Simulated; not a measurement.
# Band structure of MgO under strain

MgO, cubic, space group Fm3̄m (No. 225), with a = 4.270 Å. Computed with LDA (a plane-wave cutoff of 420 eV and 8 × 8 × 8 k-points). Changes of the cell edges count from the unstrained cell. Each panel has its zero at its own valence-band top.

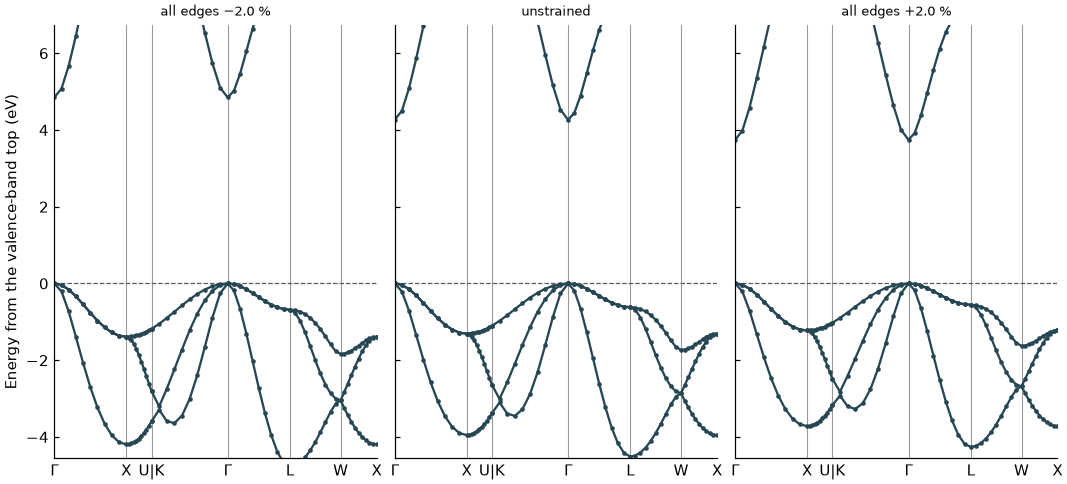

| cell | gap on the path (eV) | smallest vertical gap (eV) | valence top | conduction bottom |
| --- | --- | --- | --- | --- |
| all edges −2.0 % | 4.85 | 4.85 | Γ | Γ |
| unstrained | 4.27 | 4.27 | Γ | Γ |
| all edges +2.0 % | 3.74 | 3.74 | Γ | Γ |

The gap on this path is largest at all edges −2.0 %, 4.85 eV, and smallest at all edges +2.0 %, 3.74 eV. LDA as a rule gives too small a gap, so the measured one is probably larger.

What the underlying runs cost (SCF and bands, LDA, MgO, 2 atoms, k-mesh 8×8×8, cutoff 420 eV): 3 runs, 0.63 to 0.72 s each, on 14 threads of Arm Neoverse V2, shared host.
